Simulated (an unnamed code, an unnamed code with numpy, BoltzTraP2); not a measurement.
# Band extrema and thermoelectric coefficients of MoSe2, part 3 of 3

Aim: where do the bands of MoSe2 have their extrema, how heavy are electrons and holes, and what Seebeck coefficient follows?

unnamed code; DFT PBE, scalar-relativistic, plane waves, PAW.

So far. Step 4 (Bands over the whole zone): On this path the gap is indirect, 0.84 eV, with the valence top at Γ and the conduction bottom between K and Γ. The least direct gap is 1.44 eV. Step 7 (Effective masses): The refined gap is 0.806 eV, 108 meV under the value on the ground-state mesh, which misses an extremum.

The database entry behind the starting cell has ideal inner coordinates that were not refined, so it need not match the best structure at ambient conditions.

## Step 8: Boltzmann transport at constant relaxation time

The bands are interpolated by star functions and summed on a fine mesh. With rigid bands and one relaxation time τ, the Seebeck coefficient is free of τ and the conductivities scale with it.

This step: DFT PBE, scalar-relativistic, plane waves, PAW (unnamed code with numpy post-processing).

This step gave:

```
hole density-of-states mass at 300 K     : 1.08 m_e, all valleys
electron density-of-states mass at 300 K : 2.15 m_e, all valleys; rough where light
gap used                                 : 0.8065 eV
```

Rigid bands, constant relaxation time; rows that the mesh does not resolve are left out; y agrees with x. Transport, by row, the first 40 of 48 rows:

| T (K) | doping (cm^-3, + holes) | mu - E_VBM (eV) | S x (uV/K) | S z (uV/K) | sigma/tau x (1/(Ω m s)) | sigma/tau z (1/(Ω m s)) | kappa_e/tau x (W/(m K s)) | kappa_e/tau z (W/(m K s)) | S² sigma/tau x (W/(m K² s)) | S² sigma/tau z (W/(m K² s)) | R_H, B along z (cm³/C) | Lorenz number (1e-8 V²/K²) | conductivity mass (m_e) | minority/majority carriers | mean S with tau ~ 1/DOS (uV/K) |
| --- | --- | --- | --- | --- | --- | --- | --- | --- | --- | --- | --- | --- | --- | --- | --- |
| 300 | -1.00e21 | 0.982 | -51.6 | -60.2 | 3.92e19 | 6.22e19 | 2.68e14 | 4.17e14 | 1.05e11 | 2.25e11 | -0.00602 | 2.26 | 0.601 | 9.00e-19 | -30 |
| 300 | -3.00e20 | 0.8774 | -111 | -129.4 | 1.32e19 | 1.72e19 | 7.96e13 | 1.08e14 | 1.62e11 | 2.88e11 | -0.0202 | 2.04 | 0.582 | 1.70e-16 | -88.7 |
| 300 | -1.00e20 | 0.8249 | -189.4 | -212.9 | 4.55e18 | 5.28e18 | 2.51e13 | 3.15e13 | 1.63e11 | 2.39e11 | -0.0607 | 1.89 | 0.588 | 3.90e-15 | -163.8 |
| 300 | -3.00e19 | 0.7851 | -287.1 | -313 | 1.38e18 | 1.51e18 | 7.27e12 | 8.89e12 | 1.14e11 | 1.48e11 | -0.202 | 1.82 | 0.592 | 6.10e-14 | -259.2 |
| 300 | -1.00e19 | 0.7542 | -380.1 | -406.7 | 4.63e17 | 4.98e17 | 2.40e12 | 2.91e12 | 6.68e10 | 8.23e10 | -0.606 | 1.8 | 0.594 | 6.00e-13 | -351.3 |
| 300 | -3.00e18 | 0.7222 | -483.2 | -510.1 | 1.39e17 | 1.48e17 | 7.16e11 | 8.65e11 | 3.25e10 | 3.86e10 | -2.02 | 1.8 | 0.595 | 6.90e-12 | -454.1 |
| 300 | -1.00e18 | 0.6936 | -577.7 | -604.6 | 4.64e16 | 4.94e16 | 2.38e11 | 2.88e11 | 1.55e10 | 1.81e10 | -6.06 | 1.79 | 0.595 | 6.30e-11 | -548.5 |
| 300 | -1.00e17 | 0.6339 | -776 | -803 | 4.64e15 | 4.94e15 | 2.38e10 | 2.88e10 | 2.79e9 | 3.18e9 | -60.6 | 1.79 | 0.595 | 6.30e-9 | -746.8 |
| 300 | 1.00e17 | 0.1458 | 683.8 | 693.7 | 3.44e15 | 2.56e15 | 1.84e10 | 1.20e10 | 1.61e9 | 1.23e9 | 62.5 | 1.73 | 0.896 | 6.30e-9 | 652.8 |
| 300 | 1.00e18 | 0.0859 | 485.6 | 495.2 | 3.44e16 | 2.56e16 | 1.85e11 | 1.21e11 | 8.10e9 | 6.29e9 | 6.25 | 1.73 | 0.896 | 6.20e-11 | 454.6 |
| 300 | 3.00e18 | 0.0568 | 391.4 | 400.5 | 1.03e17 | 7.73e16 | 5.58e11 | 3.65e11 | 1.58e10 | 1.24e10 | 2.08 | 1.74 | 0.895 | 6.70e-12 | 360.4 |
| 300 | 1.00e19 | 0.023 | 289.3 | 296.6 | 3.43e17 | 2.61e17 | 1.89e12 | 1.24e12 | 2.87e10 | 2.29e10 | 0.626 | 1.77 | 0.892 | 5.50e-13 | 258.2 |
| 300 | 3.00e19 | -0.0131 | 199.7 | 202.3 | 1.03e18 | 8.03e17 | 5.94e12 | 3.94e12 | 4.10e10 | 3.28e10 | 0.209 | 1.84 | 0.887 | 4.50e-14 | 168 |
| 300 | 1.00e20 | -0.0707 | 114.6 | 103.5 | 3.40e18 | 2.70e18 | 2.20e13 | 1.46e13 | 4.47e10 | 2.89e10 | 0.0628 | 2.06 | 0.89 | 1.50e-15 | 78.6 |
| 300 | 3.00e20 | -0.1618 | 67.8 | 47.8 | 9.84e18 | 6.10e18 | 7.17e13 | 4.89e13 | 4.52e10 | 1.40e10 | 0.0212 | 2.49 | 0.983 | 1.40e-17 | 19.6 |
| 300 | 1.00e21 | -0.3131 | 50.5 | 53.2 | 3.13e19 | 2.05e19 | 2.34e14 | 1.41e14 | 7.99e10 | 5.80e10 | 0.00632 | 2.44 | 1.02 | 1.20e-20 | 6.8 |
| 600 | -1.00e21 | 0.9663 | -101.9 | -110 | 3.70e19 | 5.86e19 | 4.67e14 | 6.95e14 | 3.84e11 | 7.09e11 | -0.00601 | 2.05 | 0.638 | 5.70e-10 | -58.7 |
| 600 | -3.00e20 | 0.8498 | -181.1 | -198.7 | 1.23e19 | 1.75e19 | 1.37e14 | 1.94e14 | 4.02e11 | 6.91e11 | -0.0203 | 1.85 | 0.603 | 1.80e-8 | -144.8 |
| 600 | -1.00e20 | 0.7758 | -268.5 | -289.6 | 4.21e18 | 5.70e18 | 4.45e13 | 6.18e13 | 3.04e11 | 4.78e11 | -0.0609 | 1.78 | 0.599 | 2.30e-7 | -232.9 |
| 600 | -3.00e19 | 0.7074 | -369.8 | -392.1 | 1.28e18 | 1.69e18 | 1.32e13 | 1.82e13 | 1.75e11 | 2.60e11 | -0.203 | 1.75 | 0.598 | 2.80e-6 | -334.1 |
| 600 | -1.00e19 | 0.6488 | -463.7 | -486.5 | 4.27e17 | 5.61e17 | 4.40e12 | 6.04e12 | 9.17e10 | 1.33e11 | -0.609 | 1.75 | 0.598 | 2.60e-5 | -428 |
| 600 | -3.00e18 | 0.586 | -566.8 | -589.9 | 1.28e17 | 1.68e17 | 1.37e12 | 1.84e12 | 4.12e10 | 5.85e10 | -2.03 | 1.8 | 0.598 | 3.00e-4 | -530.6 |
| 600 | -1.00e18 | 0.5291 | -657.9 | -682.5 | 4.29e16 | 5.62e16 | 6.04e11 | 7.25e11 | 1.86e10 | 2.62e10 | -6.04 | 2.27 | 0.597 | 0.0027 | -617.2 |
| 600 | -1.00e17 | 0.4201 | -626 | -737.3 | 5.94e15 | 7.36e15 | 1.25e12 | 1.01e12 | 2.33e9 | 4.00e9 | -34 | 30.5 | - | 0.18 | -372 |
| 600 | 1.00e17 | 0.3314 | 437.3 | 237.4 | 5.03e15 | 4.21e15 | 1.47e12 | 1.67e12 | 9.61e8 | 2.38e8 | 24.5 | 53.9 | - | 0.18 | 566.6 |
| 600 | 1.00e18 | 0.2222 | 577 | 559.1 | 3.37e16 | 2.47e16 | 6.44e11 | 5.48e11 | 1.12e10 | 7.72e9 | 6.21 | 3.32 | 0.919 | 0.0026 | 521.3 |
| 600 | 3.00e18 | 0.165 | 488.1 | 474.2 | 1.01e17 | 7.35e16 | 1.37e12 | 9.05e11 | 2.40e10 | 1.65e10 | 2.1 | 2.21 | 0.923 | 2.90e-4 | 429 |
| 600 | 1.00e19 | 0.1009 | 386 | 372.1 | 3.35e17 | 2.44e17 | 4.38e12 | 2.76e12 | 4.99e10 | 3.38e10 | 0.63 | 2.1 | 0.924 | 2.50e-5 | 326 |
| 600 | 3.00e19 | 0.0388 | 294.5 | 279.2 | 1.00e18 | 7.28e17 | 1.33e13 | 8.40e12 | 8.70e10 | 5.67e10 | 0.21 | 2.13 | 0.928 | 2.60e-6 | 232.8 |
| 600 | 1.00e20 | -0.041 | 201.9 | 183.6 | 3.31e18 | 2.33e18 | 4.63e13 | 2.99e13 | 1.35e11 | 7.87e10 | 0.0632 | 2.28 | 0.944 | 1.60e-7 | 134.9 |
| 600 | 3.00e20 | -0.1404 | 137.3 | 124.1 | 9.67e18 | 6.14e18 | 1.46e14 | 9.37e13 | 1.82e11 | 9.46e10 | 0.0211 | 2.52 | 0.995 | 8.00e-9 | 61 |
| 600 | 1.00e21 | -0.2933 | 97.6 | 86.7 | 3.06e19 | 1.88e19 | 4.62e14 | 2.24e14 | 2.92e11 | 1.41e11 | 0.00623 | 2.39 | 1.06 | 1.20e-10 | 18.3 |
| 900 | -1.00e21 | 0.9356 | -145.3 | -151 | 3.36e19 | 5.31e19 | 5.76e14 | 8.59e14 | 7.10e11 | 1.21e12 | -0.00603 | 1.86 | 0.702 | 8.40e-7 | -86.9 |
| 900 | -3.00e20 | 0.8024 | -232.3 | -244.6 | 1.11e19 | 1.66e19 | 1.77e14 | 2.55e14 | 5.97e11 | 9.91e11 | -0.0204 | 1.75 | 0.655 | 1.60e-5 | -181.6 |
| 900 | -1.00e20 | 0.7045 | -321.8 | -336.6 | 3.79e18 | 5.53e18 | 5.98e13 | 8.44e13 | 3.93e11 | 6.27e11 | -0.0614 | 1.73 | 0.644 | 1.60e-4 | -273 |
| 900 | -3.00e19 | 0.6067 | -421.7 | -438.5 | 1.15e18 | 1.66e18 | 2.07e13 | 2.70e13 | 2.05e11 | 3.20e11 | -0.203 | 1.92 | 0.64 | 0.0019 | -371.6 |
| 900 | -1.00e19 | 0.5213 | -497.9 | -523.8 | 3.96e17 | 5.66e17 | 1.49e13 | 1.44e13 | 9.82e10 | 1.55e11 | -0.58 | 3.62 | 0.633 | 0.017 | -432.6 |
| 900 | -3.00e18 | 0.4383 | -464.3 | -553.3 | 1.51e17 | 2.05e17 | 2.56e13 | 1.94e13 | 3.26e10 | 6.27e10 | -1.25 | 15.5 | - | 0.15 | -311.9 |
| 900 | -1.00e18 | 0.3918 | -278.5 | -466.6 | 1.04e17 | 1.27e17 | 3.55e13 | 2.84e13 | 8.07e9 | 2.76e10 | -1.06 | 33 | - | 0.48 | -57.1 |
| 900 | -1.00e17 | 0.3663 | -107.8 | -352.6 | 9.49e16 | 1.05e17 | 3.87e13 | 3.36e13 | 1.10e9 | 1.30e10 | -0.463 | 41.9 | - | 0.93 | 106.2 |

Mean of the diagonal. The Seebeck coefficient by p-type doping:

| p-type doping (cm^-3) | 300 K (μV/K) | 600 K (μV/K) | 900 K (μV/K) |
| --- | --- | --- | --- |
| 1.0e17 | 687 | 371 | -150 |
| 1.0e18 | 489 | 571 | 30.9 |
| 3.0e18 | 394 | 483 | 295 |
| 1.0e19 | 292 | 381 | 417 |
| 3.0e19 | 201 | 289 | 358 |
| 1.0e20 | 111 | 196 | 266 |
| 3.0e20 | 61.1 | 133 | 192 |
| 1.0e21 | 51.4 | 94 | 129 |

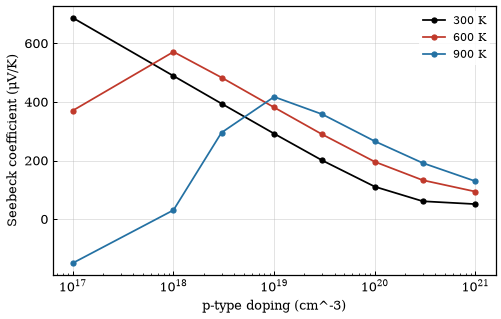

Seebeck coefficient, plotted against p-type doping.

The density of states has structure finer than the step of the table below, so its rows give means over 0.2 eV, whole bins alone (the curve runs from -1.5 to 2.3 eV). Peaks (eV: height): -1.46: 6.83, -1.10: 9.21, 1.58: 11.8, 1.92: 11.5, 2.20: 10.9.

Table of density of states by energy, zero at the valence-band maximum; means over each step:

| energy (eV) | density of states (states/eV/cell) |
| --- | --- |
| -1.4 | 4.59 |
| -1.2 | 5.27 |
| -1.0 | 6.42 |
| -0.8 | 4.89 |
| -0.6 | 3.41 |
| -0.4 | 1.45 |
| -0.2 | 0.440 |
| 0.0 | 0.0844 |
| 0.2 | 0 |
| 0.4 | 0 |
| 0.6 | 0 |
| 0.8 | 0.233 |
| 1.0 | 1.09 |
| 1.2 | 3.25 |
| 1.4 | 4.79 |
| 1.6 | 7.32 |
| 1.8 | 8.95 |
| 2.0 | 8.22 |
| 2.2 | 8.25 |

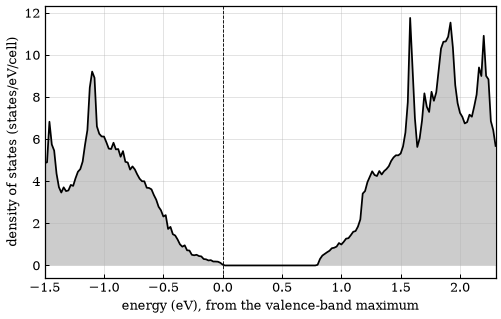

Density of states against energy.

The hot, lightly doped rows show conduction by both carriers. Its onset is set by the gap, which a semilocal level does not get right.

Settings: bands on 18×18×4 points, 759 star functions (5 a point), sums on 120×120×24; no shift of the gap.

The thermal density-of-states mass of electrons, 2.1 mₑ, differs from 1.8 mₑ from the curvature and the valley count: higher valleys or non-parabolic bands add states within kT.

## Step 9: The same bands in BoltzTraP2

BoltzTraP2 reads the same dense bands, as an independent check.

This step: DFT PBE, scalar-relativistic, plane waves, PAW; rigid bands, constant relaxation time (BoltzTraP2 26.3.1).

The run is started by

```
$ btp2 -vv -n 4 interpolate -m 3 -e -0.1 -E 0.1 boltztrap.boltztrap
$ btp2 -vv -n 4 integrate interpolation.bt2 300:801:250
```

Numbers of over 12 decimals in the logs are rounded to 6 here.

The log of the run:

```text
[... loader messages cut ...]
INFO    │ successfully loaded a VASP calculation
INFO    │ Fermi energy: 0.473341
INFO    │ Number of independent second-order linear response tensors: 2
INFO    │ Nvalence (before BANDANA) = 92.0
INFO    │ BANDANA output
INFO    │ 38 0.307919 0.380034 True
INFO    │ 39 0.307919 0.402439 True
INFO    │ 40 0.325299 0.403379 True
INFO    │ 41 0.325299 0.404316 True
INFO    │ 42 0.363515 0.416962 True
INFO    │ 43 0.363515 0.418699 True
INFO    │ 44 0.406686 0.451500 True
INFO    │ 45 0.408494 0.457922 True
INFO    │ 46 0.488772 0.549976 True
INFO    │ 47 0.501060 0.549976 True
INFO    │ 48 0.517543 0.552055 True
INFO    │ 49 0.518700 0.556005 True
INFO    │ 50 0.531834 0.575640 True
INFO    │ 51 0.538434 0.585779 True
INFO    │ 52 0.554943 0.606168 True
INFO    │ 53 0.558210 0.616918 True
INFO    │ Nvalence (after BANDANA chops off low and high lying bands) = 16.0
INFO    │ there are 111 irreducible k points in the input
INFO    │ 333 irreducible k points have been requested
INFO    │ 24 unique rotations
INFO    │ 7992 total k points in the sphere
INFO    │ 449 irreducible k points have been generated
INFO    │ the interpolation took 0.0485 s
INFO    │ about to save the results to <dir>
INFO    │ saving the results took 0.0315 s
INFO    │ successfully loaded a BT2 calculation
INFO    │ Fermi energy: 0.473341
INFO    │ sucessfully loaded interpolation.bt2
INFO    │ rebuilding the bands took 0.13 s
INFO    │ com
```

Run time: 4.8 s. Hardware: 4 threads of Arm Neoverse V2, shared host; peak memory 0.96 GiB.

Resolved: 1.6 or more steps of the interpolation mesh to the thermal or Fermi wavevector, and some 400 points in the thermal shell; interpolated between the rows of .condtens and .halltens to the stated doping; y agrees with x. Transport, by row:

| T (K) | doping (cm^-3, + holes) | mu - E_VBM (eV) | S x (uV/K) | S z (uV/K) | sigma/tau x (1/(Ω m s)) | sigma/tau z (1/(Ω m s)) | kappa_e/tau x (W/(m K s)) | kappa_e/tau z (W/(m K s)) | R_H xyz, B along z (cm³/C) | resolved by the mesh |
| --- | --- | --- | --- | --- | --- | --- | --- | --- | --- | --- |
| 300 | -1.00e21 | 0.9822 | -51.2 | -68.6 | 3.91e19 | 5.67e19 | 2.71e14 | 4.52e14 | -0.00602 | no |
| 300 | -3.00e20 | 0.879 | -110.3 | -135.8 | 1.35e19 | 1.88e19 | 8.25e13 | 8.82e13 | -0.0198 | no |
| 300 | -1.00e20 | 0.8278 | -187.5 | -236.5 | 4.85e18 | 5.07e18 | 2.56e13 | 2.83e13 | -0.0566 | no |
| 300 | -3.00e19 | 0.7886 | -287.6 | -332.3 | 1.48e18 | 1.43e18 | 7.28e12 | 8.81e12 | -0.187 | no |
| 300 | -1.00e19 | 0.7578 | -381.5 | -423.8 | 4.97e17 | 4.72e17 | 2.39e12 | 2.96e12 | -0.559 | no |
| 300 | -1.00e18 | 0.6973 | -579.5 | -620.7 | 4.98e16 | 4.70e16 | 2.36e11 | 2.95e11 | -5.59 | no |
| 300 | 1.00e18 | 0.0839 | 487.4 | 495.8 | 3.38e16 | 2.70e16 | 1.85e11 | 1.23e11 | 6.34 | no |
| 300 | 1.00e19 | 0.0209 | 291.4 | 295.5 | 3.38e17 | 2.76e17 | 1.89e12 | 1.29e12 | 0.632 | no |
| 300 | 3.00e19 | -0.0151 | 201.6 | 199.9 | 1.02e18 | 8.46e17 | 5.91e12 | 4.24e12 | 0.21 | no |
| 300 | 1.00e20 | -0.0725 | 116 | 107.8 | 3.38e18 | 2.82e18 | 2.20e13 | 1.45e13 | 0.0629 | no |
| 300 | 3.00e20 | -0.1627 | 72.2 | 41.6 | 1.00e19 | 6.14e18 | 7.13e13 | 4.85e13 | 0.0208 | no |
| 300 | 1.00e21 | -0.3126 | 54.7 | 43.7 | 3.08e19 | 2.52e19 | 2.38e14 | 1.01e14 | 0.00643 | no |
| 550 | -1.00e21 | 0.9702 | -93.7 | -104.9 | 3.75e19 | 5.87e19 | 4.41e14 | 6.71e14 | -0.00597 | no |
| 550 | -3.00e20 | 0.8572 | -170.6 | -188.9 | 1.27e19 | 1.79e19 | 1.29e14 | 1.77e14 | -0.0199 | no |
| 550 | -1.00e20 | 0.7877 | -256.9 | -284.3 | 4.40e18 | 5.74e18 | 4.20e13 | 5.37e13 | -0.0589 | yes |
| 550 | -3.00e19 | 0.7245 | -358 | -388.3 | 1.34e18 | 1.69e18 | 1.24e13 | 1.57e13 | -0.195 | yes |
| 550 | -1.00e19 | 0.6707 | -451.9 | -483 | 4.49e17 | 5.58e17 | 4.12e12 | 5.18e12 | -0.584 | yes |
| 550 | -1.00e18 | 0.5608 | -649.3 | -680.9 | 4.50e16 | 5.57e16 | 4.39e11 | 5.38e11 | -5.83 | yes |
| 550 | 1.00e18 | 0.1958 | 570.7 | 554.4 | 3.36e16 | 2.59e16 | 4.25e11 | 2.92e11 | 6.3 | yes |
| 550 | 1.00e19 | 0.0842 | 374.9 | 358.3 | 3.35e17 | 2.58e17 | 3.91e12 | 2.48e12 | 0.631 | yes |
| 550 | 3.00e19 | 0.0266 | 283.6 | 264.9 | 1.00e18 | 7.70e17 | 1.19e13 | 7.65e12 | 0.21 | yes |
| 550 | 1.00e20 | -0.049 | 191.7 | 168.3 | 3.33e18 | 2.45e18 | 4.19e13 | 2.75e13 | 0.0631 | no |
| 550 | 3.00e20 | -0.1457 | 128 | 110.3 | 9.83e18 | 6.17e18 | 1.32e14 | 9.10e13 | 0.0209 | yes |
| 550 | 1.00e21 | -0.297 | 88.6 | 78.1 | 3.08e19 | 1.96e19 | 4.28e14 | 2.02e14 | 0.00624 | yes |
| 800 | -1.00e21 | 0.9477 | -131.8 | -139.2 | 3.50e19 | 5.51e19 | 5.53e14 | 8.21e14 | -0.00597 | no |
| 800 | -3.00e20 | 0.8214 | -216.3 | -231.1 | 1.16e19 | 1.72e19 | 1.68e14 | 2.38e14 | -0.0201 | yes |
| 800 | -1.00e20 | 0.732 | -305.2 | -324.1 | 4.01e18 | 5.69e18 | 5.58e13 | 7.65e13 | -0.06 | yes |
| 800 | -3.00e19 | 0.6441 | -406.6 | -427.3 | 1.22e18 | 1.70e18 | 1.72e13 | 2.30e13 | -0.199 | yes |
| 800 | -1.00e19 | 0.5671 | -497.3 | -520 | 4.09e17 | 5.68e17 | 7.23e12 | 8.70e12 | -0.592 | yes |
| 800 | -1.00e18 | 0.4231 | -480.7 | -592 | 5.93e16 | 7.66e16 | 1.25e13 | 9.84e12 | -3.06 | yes |
| 800 | 1.00e18 | 0.3116 | 332 | 125.4 | 5.13e16 | 4.32e16 | 1.43e13 | 1.62e13 | 2.25 | yes |
| 800 | 1.00e19 | 0.1665 | 435.5 | 406 | 3.29e17 | 2.33e17 | 8.26e12 | 6.46e12 | 0.62 | yes |
| 800 | 3.00e19 | 0.087 | 348.4 | 323.1 | 9.80e17 | 6.86e17 | 1.93e13 | 1.18e13 | 0.209 | yes |
| 800 | 1.00e20 | -0.0092 | 253.7 | 228.7 | 3.24e18 | 2.20e18 | 6.32e13 | 3.71e13 | 0.0629 | yes |
| 800 | 3.00e20 | -0.1171 | 180.6 | 160 | 9.54e18 | 5.95e18 | 1.90e14 | 1.05e14 | 0.0209 | yes |
| 800 | 1.00e21 | -0.2732 | 125 | 101 | 2.99e19 | 1.73e19 | 5.86e14 | 2.38e14 | 0.00618 | yes |

## Step 10: Transport again, with the gap or the interpolation changed

A gap that is too small overstates the minority carriers when hot, so the conduction bands are shifted up rigidly.

This step: DFT PBE, scalar-relativistic, plane waves, PAW (unnamed code with numpy post-processing).

Numbers from this step:

- gap used: 1.149 eV

Mean of the diagonal. Table of Seebeck coefficient by n-type doping:

| n-type doping (cm^-3) | 300 K (μV/K) | 600 K (μV/K) | 900 K (μV/K) |
| --- | --- | --- | --- |
| 1.0e17 | -785 | -867 | -420 |
| 1.0e18 | -587 | -670 | -696 |
| 3.0e18 | -492 | -575 | -624 |
| 1.0e19 | -389 | -471 | -523 |
| 3.0e19 | -296 | -377 | -429 |
| 1.0e20 | -197 | -276 | -327 |
| 3.0e20 | -117 | -187 | -236 |
| 1.0e21 | -54.5 | -105 | -147 |

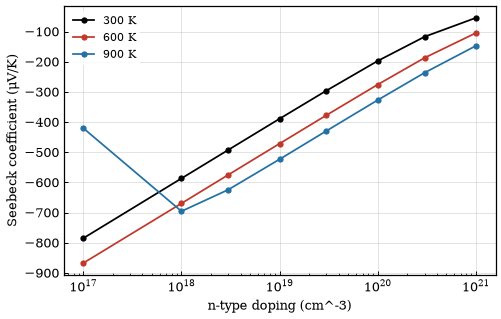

Seebeck coefficient against n-type doping.

Mean of the diagonal. Table of Seebeck coefficient by p-type doping:

| p-type doping (cm^-3) | 300 K (μV/K) | 600 K (μV/K) | 900 K (μV/K) |
| --- | --- | --- | --- |
| 1.0e17 | 687 | 776 | 34.3 |
| 1.0e18 | 489 | 579 | 594 |
| 3.0e18 | 394 | 484 | 551 |
| 1.0e19 | 292 | 381 | 454 |
| 3.0e19 | 201 | 289 | 362 |
| 1.0e20 | 111 | 196 | 266 |
| 3.0e20 | 61.1 | 133 | 192 |
| 1.0e21 | 51.4 | 94 | 129 |

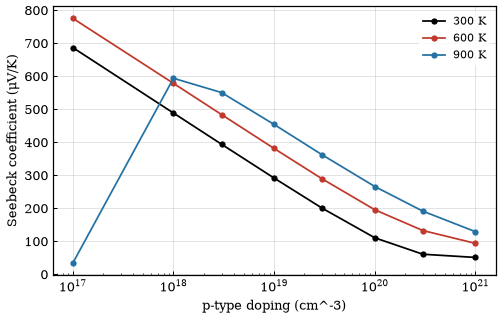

Seebeck coefficient against p-type doping.

Settings: bands on 18×18×4 points, 759 star functions (5 a point), sums on 120×120×24; conduction bands shifted by 0.34 eV, to a gap of 1.15 eV (a typed value near the measured gaps).

For p-type 1e18 cm⁻³ at 900 K the Seebeck coefficient goes from 31 to 594 µV/K.

## Step 11: Summary of results

| Item | Value |
| --- | --- |
| gap | 0.806 eV, indirect |
| valence-band maximum | Γ |
| conduction-band minimum | Γ–K at 0.55 |
| electron masses (mₑ) | 0.482, 0.495, 0.703 |
| electron valleys | 6 |
| hole masses (mₑ) | 0.811, 0.811, 1.47 |
| Seebeck coefficient at 300 K, n-type 1e19 cm⁻³ (x, y, z) | -380, -380, -407 µV/K |
| Seebeck coefficient at 300 K, p-type 1e19 cm⁻³ (x, y, z) | 289, 289, 297 µV/K |

**Reading.** MoSe2 has an indirect gap of 0.81 eV at this level, from Γ to Γ–K at 0.55, with conductivity masses of 0.54 mₑ (from the curvature) for electrons and 0.95 mₑ for holes. At 1e20 cm⁻³ and 300 K the power factor over τ is larger for electrons, by a factor of 4.8; equal relaxation times are assumed, which favours heavy bands. At low doping and high temperature, carriers excited across this gap cut the Seebeck coefficient and raise the Lorenz number. Between 1e17 and 1e18 cm⁻³ the Seebeck coefficient of holes falls by 198 µV/K, the (k/e) ln 10 = 198 µV/K a decade of a non-degenerate gas. Semilocal functionals usually give gaps that are too small, and light masses that are too light along with them. Spin–orbit coupling is left out, which can shift and split bands of the heavier elements. The cell is held at the given size, where this functional leaves a pressure of 2.9 GPa; gaps, masses and elastic constants belong to that cell. If the crystal is layered, the relaxed spacing and all that follows from it lack the dispersion forces that bind the layers.

Computed beside measured:

| quantity | measured | PBE |
| --- | --- | --- |
| band gap (least gap) (eV) | 1.16 | 0.81 (-0.35 eV) |

Measured values from arxiv:2208.02505 (2022).

Verdict: The band gap is off by -0.35 eV: fair agreement. Local and semilocal functionals usually give gaps below the measured ones. An optical gap can lie under the band gap by the exciton's binding. Zero-point and thermal motion shift the measured gap.

[Launcher and loader lines and one remark on files are left out of these logs.]

[Logs are printed without paths, hosts, clocks, repeated set-up lines and the standing remarks that a program may print on its own settings, such as how far it seeks lower states.]

[Hosts, paths, dates, database ids (printed as entryN), source tags and the programs' standing remarks are cut or masked in the printed files.]
